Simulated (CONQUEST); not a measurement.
System: CdSe, space group P6_3mc (No. 186).

The given structure:
```
Cd Se
1.0
     4.30000    0.00000    0.00000
     0.00000    7.02000    0.00000
     0.00000    0.00000    7.44782
Cd Se
4 4
Direct
  0.00000 0.50000 0.33333
  0.50000 0.50000 0.83333
  0.00000 0.00000 0.66667
  0.50000 0.00000 0.16667
  0.00000 0.88500 0.33333
  0.50000 0.88500 0.83333
  0.00000 0.38500 0.66667
  0.50000 0.38500 0.16667
```

How it was computed, with CONQUEST 1.3: DFT in numerical atomic orbitals with pseudopotentials, no spin polarisation; energies at scaled volumes of the given cell, shape and fractions fixed, counted from the fit's minimum, third-order Birch-Murnaghan fit. Level: PBEsol.

- k mesh: 6×4×4
- occupations: Fermi–Dirac
- smearing width: 0.05 eV
- potentials: PseudoDojo NC PBEsol
- program settings: basis DZP, grid points 48,72,72

What does the calculation give for the energy against volume? The volume takes the values 26.42, 26.98, 27.54, 28.10, 28.66, 29.23, 29.79 Å³/atom.

A third-order Birch–Murnaghan fit gives V0 = 28.59 Å³/atom, B0 = 50.9 GPa and B′ = 5.1. The energy is 30.86 meV/atom at volume 26.42 Å³/atom and 7.32 meV/atom at 29.79 Å³/atom; the lowest computed point is at volume 28.66 Å³/atom (0.02 meV/atom), and no other minimum shows.

```json
{"volume (Å³/atom)": "26.42", "energy (meV/atom)": "30.86"}
{"volume (Å³/atom)": "26.98", "energy (meV/atom)": "16.28"}
{"volume (Å³/atom)": "27.54", "energy (meV/atom)": "6.62"}
{"volume (Å³/atom)": "28.10", "energy (meV/atom)": "1.35"}
{"volume (Å³/atom)": "28.66", "energy (meV/atom)": "0.02"}
{"volume (Å³/atom)": "29.23", "energy (meV/atom)": "2.18"}
{"volume (Å³/atom)": "29.79", "energy (meV/atom)": "7.32"}
```

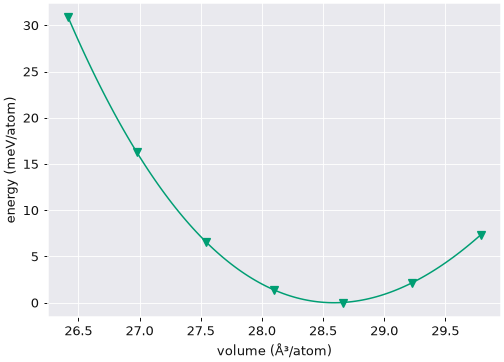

Note: shape and atomic fractions are frozen while scaling, which makes layered, chain and framework solids too stiff.

The PBEsol equation of state behind this took 8.4 min of wall time on one thread of Intel Xeon Platinum 8375C (Ice Lake). The host was shared, so the time is rough.
